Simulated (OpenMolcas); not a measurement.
# Au⁶⁺ among point charges: CASSCF and CASPT2 levels and susceptibility

Aim: the splitting of the states of Au⁶⁺ in the field of 6 point charges, its lowest levels with spin-orbit coupling and its magnetic susceptibility.

Program: OpenMolcas 26.06. Level of theory: state-averaged CASSCF and CASPT2, spin-orbit coupling by RASSI with atomic mean-field integrals. These are calculated values, not measurements, unless marked.

### 1 The atom as given

* Species: Au⁶⁺ (gold, Z = 79, 73 electrons)
* Basis: ANO-RCC-VDZP [7s6p4d2f], 59 functions
* Scalar Hamiltonian: DKH2, point nucleus
* Inactive shells: 1s 2s 2p 3s 3p 3d 4s 4p 4d 4f 5s 5p
* Active space: 5 electrons in 5 orbitals (5d)
* Some configurations of this space: 5d⁵
* Orbitals: optimised for each spin and parity, averaged over all roots

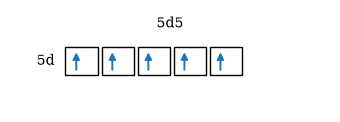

Occupation of the outer shells (arrows by Hund's rule).

The ion sits among 6 point charges of -1 e arranged as a trigonal prism (D3h), 2.09 Å from the ion.

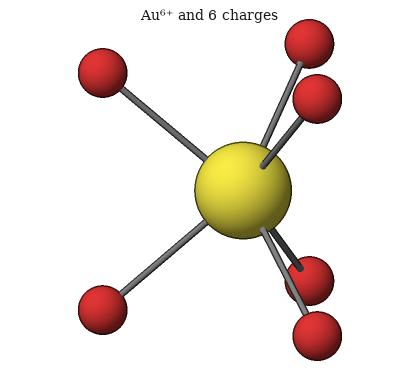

The ion and the point charges (red).

Each step is its own input file, run in one work folder so that later steps find the files of earlier ones. Labels, J, g values, rates, χT and fits are worked out afterwards by a script from the matrices that RASSI stores.

### 2 Basis and integrals

The input, a.inp:

```
&GATEWAY
Coord
1

Au 0.0 0.0 0.0
Basis=ANO-RCC-VDZP
Group=NoSym
NoMove
AngMom=0.0 0.0 0.0
AMFI
XField
6 Angstrom 0
1.579734 0.000000 1.368408 -1.000000
-0.789867 1.368090 1.368408 -1.000000
-0.789867 -1.368090 1.368408 -1.000000
1.579734 0.000000 -1.368408 -1.000000
-0.789867 1.368090 -1.368408 -1.000000
-0.789867 -1.368090 -1.368408 -1.000000
&SEWARD
```

On the command line:

```console
$ OMP_NUM_THREADS=1 MOLCAS_MEM=1689 MOLCAS_PROJECT=a pymolcas a.inp > a.log
```

Log:

```text
Basis set label: AU.ANO-RCC...7S6P4D2F.

      Electronic valence basis set:
      ------------------
      Associated Effective Charge  79.000000 au
      Associated Actual Charge     79.000000 au
      Nuclear Model: Point charge

      Shell  nPrim  nBasis  Cartesian Spherical Contaminant
         s      24       7        X
         p      21       6        X
         d      15       4                 X
         f      11       2                 X
                  Relativistic Douglas-Kroll-Hess integrals:
                    - DKH order of Hamiltonian: 2
                    - DKH order of Properties : 0
                  Atomic mean-field integrals
```

### 3 Reference wave functions, sextets, 1 root

The input, a.inp:

```
&RASSCF
FileOrb=start.orb
Symmetry=1
Spin=6
nActEl=5 0 0
Inactive=34
Ras2=5
CIRoot=1 1 1
SDav=1
CIMx=300
Iter=120 100
PrWF=0.3
OrbListing=Nothing
MaxOrb=0
>>> COPY $Project.JobIph JOB001
```

start.orb holds the contracted functions of the basis, ordered by shell, or the orbitals of the step before.

Log:

```text
Wave function specifications:
      -----------------------------

      Number of closed shell electrons          68
      Number of electrons in active shells       5
      Max number of holes in RAS1 space          0
      Max nr of electrons in RAS3 space          0
      Number of inactive orbitals               34
      Number of active orbitals                  5
      Number of secondary orbitals              20
      Spin quantum number                      2.5
      State symmetry                             1
Orbital specifications:
      -----------------------

      Symmetry species                           1
                                                 a
      Frozen orbitals                            0
      Inactive orbitals                         34
      Active orbitals                            5
      RAS1 orbitals                              0
      RAS2 orbitals                              5
      RAS3 orbitals                              0
      Secondary orbitals                        20
      Deleted orbitals                           0
      Number of basis functions                 59
      Number of CSFs                             1
      Number of root(s) required                 1
      Iter CI   SX   CI       RASSCF       Energy    max ROT     max BLB   max BLB  Level Ln srch  Step   QN
          iter iter root      energy       change     param      element    value   shift minimum  type update
 Nr of preliminary CI iterations:   1
      Total energies have been shifted. Add               -18000.00 au
        1   1    8    1  -993.05657842    0.00E+00   2.29E-01*  36  49 1  6.49E-01*  0.00   0.00    SX    NO
        2   1    7    1  -994.03019498   -9.74E-01*  3.79E-02   30  59 1 -1.27E-01*  0.00   0.00    SX    NO
        3   1    6    1  -994.05865911   -2.85E-02*  1.03E-03   16  45 1  1.24E-02*  0.00   0.00    SX    NO
        4   1    6    1  -994.05873980   -8.07E-05*  2.04E-04   32  45 1  1.65E-03*  0.00   0.00    SX    NO
        5   1    5    1  -994.05874171   -1.91E-06*  7.63E-05   30  59 1  3.53E-04*  0.00   0.80    QN   YES
        6   1    3    1  -994.05874187   -1.62E-07*  1.50E-06   32  42 1 -1.11E-05   0.00   1.01    QN   YES
        7   1    2    1  -994.05874187   -1.67E-10   2.27E-07   32  42 1 -1.18E-06   0.00   1.10    QN   YES
      Convergence after  7 iterations
        8   1    2    1  -994.05874187   -3.64E-12   2.27E-07   34  47 1 -3.71E-08   0.00   1.10    QN   YES
      Natural orbitals and occupation numbers for root  1
      sym 1:   1.000000   1.000000   1.000000   1.000000   1.000000
::    RASSCF root number  1 Total energy: -18994.05874187
```

### 4 CASSCF: quartets, 24 roots

The input, a.inp:

```
&RASSCF
FileOrb=start.orb
Symmetry=1
Spin=4
nActEl=5 0 0
Inactive=34
Ras2=5
CIRoot=24 24 1
SDav=24
CIMx=300
Iter=120 100
PrWF=0.3
OrbListing=Nothing
MaxOrb=0
>>> COPY $Project.JobIph JOB002
```

On the command line:

```console
$ OMP_NUM_THREADS=1 MOLCAS_MEM=1689 MOLCAS_PROJECT=a pymolcas a.inp > a.log
```

Log, shortened:

```text
[...]
      Number of active orbitals                  5
[...]
      Spin quantum number                      1.5
[...]
      Active orbitals                            5
[...]
      Number of CSFs                            24
      Number of root(s) required                24
[...]
      Convergence after  7 iterations
[...]
      Natural orbitals and occupation numbers for root  1
      sym 1:   1.146908   0.853092   1.000000   0.853092   1.146908
      Natural orbitals and occupation numbers for root  2
      sym 1:   1.146928   0.853073   1.000000   0.853072   1.146927
      Natural orbitals and occupation numbers for root  3
      sym 1:   1.076334   0.923666   1.391161   0.616882   0.991956
::    RASSCF root number  1 Total energy: -18993.91465319
::    RASSCF root number  2 Total energy: -18993.91463911
::    RASSCF root number  3 Total energy: -18993.91438704
[...]
::    RASSCF root number 21 Total energy: -18993.81434608
::    RASSCF root number 22 Total energy: -18993.81434608
::    RASSCF root number 23 Total energy: -18993.81419952
::    RASSCF root number 24 Total energy: -18993.81419888
```

### 5 CASSCF: doublets, 75 roots

The input, a.inp:

```
&RASSCF
FileOrb=start.orb
Symmetry=1
Spin=2
nActEl=5 0 0
Inactive=34
Ras2=5
CIRoot=75 75 1
SDav=75
CIMx=300
Iter=120 100
PrWF=0.3
OrbListing=Nothing
MaxOrb=0
>>> COPY $Project.JobIph JOB003
```

Log, shortened:

```text
[...]
      Number of active orbitals                  5
[...]
      Spin quantum number                      0.5
[...]
      Active orbitals                            5
[...]
      Number of CSFs                            75
      Number of root(s) required                75
[...]
      Convergence after  6 iterations
[...]
      Natural orbitals and occupation numbers for root  1
      sym 1:   1.284749   0.993193   1.302237   0.709844   0.709976
      Natural orbitals and occupation numbers for root  2
      sym 1:   0.993193   1.284749   1.302238   0.709976   0.709844
      Natural orbitals and occupation numbers for root  3
      sym 1:   1.102329   1.102329   1.172632   0.811355   0.811355
::    RASSCF root number  1 Total energy: -18993.85121600
::    RASSCF root number  2 Total energy: -18993.85121600
::    RASSCF root number  3 Total energy: -18993.85055328
[...]
::    RASSCF root number 27 Total energy: -18993.80597443
::    RASSCF root number 28 Total energy: -18993.80528118
::    RASSCF root number 29 Total energy: -18993.80527499
::    RASSCF root number 30 Total energy: -18993.80492881
```

### 6 RASSI: spin-orbit coupling between the states

The input, a.inp:

```
&RASSI
NrOfJobIphs=3 1 24 75
1
1 2 3 4 5 6 7 8 9 10 11 12 13 14 15 16 17 18 19 20 21 22 23 24
1 2 3 4 5 6 7 8 9 10 11 12 13 14 15 16 17 18 19 20 21 22 23 24 25 26 27
28 29 30 31 32 33 34 35 36 37 38 39 40 41 42 43 44 45 46 47 48 49 50 51
52 53 54 55 56 57 58 59 60 61 62 63 64 65 66 67 68 69 70 71 72 73 74 75
IphNames
JOB001
JOB002
JOB003
EJob
SpinOrbit
DIPRint=1.0
SOCoupling=1000.0
Subsets=2
Property=9
'ANGMOM' 1 'ANGMOM' 2 'ANGMOM' 3 'MLTPL  1' 1 'MLTPL  1' 2 'MLTPL  1' 3
'AMFI' 1 'AMFI' 2 'AMFI' 3
SOProperty=3
'ANGMOM' 1 'ANGMOM' 2 'ANGMOM' 3
```

Log:

```text
SPIN-FREE ENERGIES:
  (Shifted by EMIN (a.u.) =     -18994.0587418716)

 SF State       Relative EMIN(au)   Rel lowest level(eV)    D:o, cm**(-1)      L_eff

     1             0.0000000000        0.0000000000              0.0000         0.0
     2             0.1440886845        3.9208528466          31623.8109         4.0
     3             0.1441027639        3.9212359679          31626.9010         4.0
     4             0.1443548285        3.9280949942          31682.2228         3.9
     5             0.1443548290        3.9280950086          31682.2229         3.9
     6             0.1456725485        3.9639519833          31971.4289         4.0
     7             0.1456725485        3.9639519833          31971.4289         4.0
     8             0.1460573197        3.9744221416          32055.8764         4.0
     9             0.1463021931        3.9810854851          32109.6199         4.0
    10             0.1463021931        3.9810854851          32109.6199         4.0
    11             0.1680119309        4.5718375470          36874.3566         1.7
    12             0.1680119317        4.5718375678          36874.3568         1.7
    13             0.1715836281        4.6690283772          37658.2535         1.0
    14             0.1776905112        4.8352051324          38998.5594         2.0
    15             0.1776905112        4.8352051324          38998.5594         2.0
    16             0.1796202354        4.8877156038          39422.0850         2.0
    17             0.1826348520        4.9697474989          40083.7168         1.8
    18             0.1826348539        4.9697475506          40083.7172         1.8
    26             0.2075258720        5.6470666580          45546.6642         5.9
    27             0.2075258720        5.6470666580          45546.6642         5.9
    28             0.2081885901        5.6651001381          45692.1141         5.9
    29             0.2081941013        5.6652501033          45693.3236         5.9
    30             0.2085971021        5.6762163139          45781.7721         6.0
    31             0.2085971021        5.6762163139          45781.7721         6.0
    32             0.2092193994        5.6931498883          45918.3506         6.0
    33             0.2098464079        5.7102116580          46055.9630         6.0
    34             0.2098464079        5.7102116580          46055.9630         6.0
    35             0.2098675397        5.7107866840          46060.6009         6.0
    36             0.2098675397        5.7107866840          46060.6009         6.0
    37             0.2103947745        5.7251334720          46176.3156         6.0
    38             0.2103947947        5.7251340228          46176.3200         6.0
    39             0.2344805810        6.3805416566          51462.5391         2.6
    40             0.2344805817        6.3805416761          51462.5392         2.6
    41             0.2367168167        6.4413927304          51953.3361         2.3
    42             0.2367168167        6.4413927304          51953.3361         2.3
    43             0.2390501799        6.5048867778          52465.4501         2.0
    44             0.2413453356        6.5673411450          52969.1786         3.3
    45             0.2413622013        6.5678000842          52972.8802         3.3
    19             0.2424939940        6.5985977336          53221.2799         3.0
    20             0.2433662998        6.6223343831          53412.7289         3.0
Eigenvalues of complex Hamiltonian:
   -----------------------------------
  (Shifted by EMIN (a.u.) =     -18994.0587418716)

 SO State       Relative EMIN(au)   Rel lowest level(eV)    D:o, cm**(-1)     J-value

     1            -0.0350936370        0.0000000000              0.0000         1.2
     2            -0.0350936370        0.0000000000              0.0000         1.2
     3            -0.0339815979        0.0302601255            244.0644         2.1
     4            -0.0339815979        0.0302601255            244.0644         2.1
     5            -0.0337733123        0.0359278654            289.7778         2.5
     6            -0.0337733123        0.0359278654            289.7778         2.5
     7             0.0602532203        2.5945201618          20926.2164         1.2
     8             0.0602532203        2.5945201618          20926.2164         1.2
     9             0.0693399937        2.8417838628          22920.5326         2.5
    10             0.0693399937        2.8417838628          22920.5326         2.5
    11             0.0706599082        2.8777005657          23210.2204         2.1
    12             0.0706599082        2.8777005657          23210.2204         2.1
    13             0.1011262196        3.7067311339          29896.8028         1.5
    14             0.1011262196        3.7067311339          29896.8028         1.5
    15             0.1054362476        3.8240129704          30842.7446         2.6
    16             0.1054362476        3.8240129704          30842.7446         2.6
    17             0.1058051046        3.8340500799          30923.6994         2.2
    18             0.1058051046        3.8340500799          30923.6994         2.2
    19             0.1084400437        3.9057504260          31502.0017         3.3
    20             0.1084400437        3.9057504260          31502.0017         3.3
    21             0.1100280929        3.9489634448          31850.5382         3.0
    22             0.1100280929        3.9489634448          31850.5382         3.0
    23             0.1113687990        3.9854459160          32144.7891         3.1
    24             0.1113687990        3.9854459160          32144.7891         3.1
    25             0.1123226654        4.0114019435          32354.1386         4.3
    26             0.1123226654        4.0114019435          32354.1386         4.3
    27             0.1132344273        4.0362122491          32554.2472         4.8
    28             0.1132344273        4.0362122491          32554.2472         4.8
    29             0.1140322817        4.0579229733          32729.3560         4.8
    30             0.1140322817        4.0579229733          32729.3560         4.8
    31             0.1151386641        4.0880291721          32972.1789         1.9
    32             0.1151386641        4.0880291721          32972.1789         1.9
    33             0.1152065255        4.0898757741          32987.0728         5.0
    34             0.1152065255        4.0898757741          32987.0728         5.0
    35             0.1189995452        4.1930890993          33819.5444         3.0
    36             0.1189995452        4.1930890993          33819.5444         3.0
    37             0.1205069999        4.2341090318          34150.3924         2.3
    38             0.1205069999        4.2341090318          34150.3924         2.3
    39             0.1210789579        4.2496728010          34275.9227         2.2
    40             0.1210789579        4.2496728010          34275.9227         2.2
    41             0.1217456548        4.2678145474          34422.2457         1.5
Weights of the five most important spin-orbit-free states for each spin-orbit state.

 SO State  Total energy (au)           Spin-free states, spin, and weights
 -------------------------------------------------------------------------------------------------------
    1        -0.035094       1 2.5  0.7796   12 1.5  0.0699   11 1.5  0.0699   17 1.5  0.0124   18 1.5  0.0124
    2        -0.035094       1 2.5  0.7796   12 1.5  0.0699   11 1.5  0.0699   17 1.5  0.0124   18 1.5  0.0124
    3        -0.033982       1 2.5  0.7978   13 1.5  0.0653   12 1.5  0.0283   11 1.5  0.0283   17 1.5  0.0188
    4        -0.033982       1 2.5  0.7978   13 1.5  0.0653   12 1.5  0.0283   11 1.5  0.0283   17 1.5  0.0188
    5        -0.033773       1 2.5  0.7994   13 1.5  0.0985   18 1.5  0.0232   17 1.5  0.0232   43 0.5  0.0107
    6        -0.033773       1 2.5  0.7994   13 1.5  0.0985   18 1.5  0.0232   17 1.5  0.0232   43 0.5  0.0107
    7         0.060253       1 2.5  0.0974   39 0.5  0.0845   40 0.5  0.0845   44 0.5  0.0766   45 0.5  0.0766
    8         0.060253       1 2.5  0.0974   39 0.5  0.0845   40 0.5  0.0845   44 0.5  0.0766   45 0.5  0.0766
    9         0.069340      46 0.5  0.0878    8 1.5  0.0858   43 0.5  0.0827    4 1.5  0.0817    5 1.5  0.0817
   10         0.069340      46 0.5  0.0878    8 1.5  0.0858   43 0.5  0.0827    4 1.5  0.0817    5 1.5  0.0817
   11         0.070660      49 0.5  0.0804   50 0.5  0.0804    1 2.5  0.0753   16 1.5  0.0686    7 1.5  0.0609
   12         0.070660      49 0.5  0.0804   50 0.5  0.0804    1 2.5  0.0753   16 1.5  0.0686    7 1.5  0.0609
```

Time for these steps: 30 s (1 thread of Arm Neoverse V1, shared host).

States without spin-orbit coupling:

```
  state  degeneracy  E (cm-1)  free-ion L (%)
    6A1           1         0         S (100)
    4A2           1     31624          G (98)
    4A1           1     31627          G (98)
     4E           2     31682          G (93)
     4E           2     31971          G (99)
    4A1           1     32056         G (100)
     4E           2     32110         G (100)
     4E           2     36874          P (60)
    4A2           1     37658         P (100)
     4E           2     38999          D (98)
    4A1           1     39422         D (100)
     4E           2     40084          D (63)
     2E           2     45547          I (94)
    2A1           1     45692          I (96)
    2A2           1     45693          I (96)
     2E           2     45782          I (98)
    2A1           1     45918          I (99)
     2E           2     46056          I (99)
     2E           2     46061         I (100)
doublet           2     46176         I (100)
     2E           2     51463          D (69)
     2E           2     51953          D (82)
    2A1           1     52465         D (100)
    2A1           1     52969          F (84)
```

With spin-orbit coupling:

```json
{"E (cm-1)": "0.0", "Degeneracy": "2", "Label": "E1/2", "2S+1": "6", "g": "0.00 0.00 9.48"}
{"E (cm-1)": "244.1", "Degeneracy": "2", "Label": "E3/2", "2S+1": "6", "g": "0.00 0.00 5.72"}
{"E (cm-1)": "289.8", "Degeneracy": "2", "Label": "E1/2", "2S+1": "6", "g": "1.90 5.72 5.72"}
{"E (cm-1)": "20926", "Degeneracy": "2", "Label": "E1/2", "2S+1": "4", "g": "0.00 0.00 5.53"}
{"E (cm-1)": "22921", "Degeneracy": "2", "Label": "E1/2", "2S+1": "4", "g": "0.97 3.02 3.02"}
{"E (cm-1)": "23210", "Degeneracy": "2", "Label": "E3/2", "2S+1": "4", "g": "0.00 0.00 3.25"}
{"E (cm-1)": "29897", "Degeneracy": "2", "Label": "E1/2", "2S+1": "4", "g": "0.00 0.00 7.99"}
{"E (cm-1)": "30843", "Degeneracy": "2", "Label": "E1/2", "2S+1": "4", "g": "0.00 0.00 5.47"}
{"E (cm-1)": "30924", "Degeneracy": "2", "Label": "E3/2", "2S+1": "4", "g": "0.00 0.00 3.40"}
{"E (cm-1)": "31502", "Degeneracy": "2", "Label": "E1/2", "2S+1": "4", "g": "1.45 4.04 4.04"}
{"E (cm-1)": "31851", "Degeneracy": "2", "Label": "E3/2", "2S+1": "4", "g": "0.00 0.00 3.69"}
{"E (cm-1)": "32145", "Degeneracy": "2", "Label": "E3/2", "2S+1": "4", "g": "0.00 0.00 11.39"}
{"E (cm-1)": "32354", "Degeneracy": "2", "Label": "E1/2", "2S+1": "4", "g": "0.01 0.01 8.95"}
{"E (cm-1)": "32554", "Degeneracy": "2", "Label": "E1/2", "2S+1": "4", "g": "0.01 0.01 6.44"}
{"E (cm-1)": "32729", "Degeneracy": "2", "Label": "E1/2", "2S+1": "4", "g": "1.21 6.10 6.10"}
{"E (cm-1)": "32972", "Degeneracy": "2", "Label": "E1/2", "2S+1": "4", "g": "0.00 0.00 13.28"}
{"E (cm-1)": "32987", "Degeneracy": "2", "Label": "E3/2", "2S+1": "4", "g": "0.00 0.00 4.01"}
{"E (cm-1)": "33820", "Degeneracy": "2", "Label": "E1/2", "2S+1": "4", "g": "1.16 2.96 2.96"}
{"E (cm-1)": "34150", "Degeneracy": "2", "Label": "E3/2", "2S+1": "4", "g": "0.00 0.00 3.62"}
{"E (cm-1)": "34276", "Degeneracy": "2", "Label": "E3/2", "2S+1": "4", "g": "0.00 0.00 9.97"}
{"E (cm-1)": "34422", "Degeneracy": "2", "Label": "E1/2", "2S+1": "4", "g": "0.00 0.00 5.82"}
{"E (cm-1)": "34529", "Degeneracy": "2", "Label": "E1/2", "2S+1": "4", "g": "0.86 4.04 4.04"}
{"E (cm-1)": "34985", "Degeneracy": "2", "Label": "E1/2", "2S+1": "4", "g": "0.01 0.01 7.30"}
{"E (cm-1)": "35170", "Degeneracy": "2", "Label": "E1/2", "2S+1": "4", "g": "0.02 0.02 4.77"}
```

The table of states holds 24 of 65 computed; the rest, higher up, is left out. Labels of spin-orbit levels are those of the rotation subgroup (D3 for D3h). Principal g values are given for doublets only; a zero marks a field direction without first-order Zeeman splitting.

Powder χT (cm³ K/mol): 2.82 at 2 K, 2.84 at 5 K, 2.87 at 10 K, 2.94 at 20 K, 3.13 at 50 K, 3.42 at 100 K, 3.62 at 150 K, 3.74 at 200 K, 3.81 at 250 K, 3.85 at 300 K.

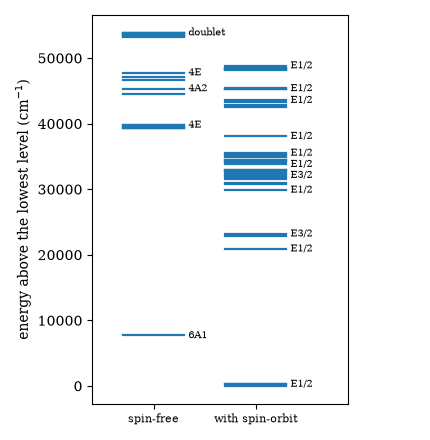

The states in the field without (left) and with (right) spin-orbit coupling.

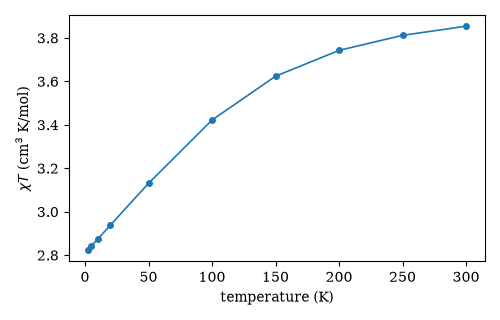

χT against temperature.

[end of part 1 of 2]
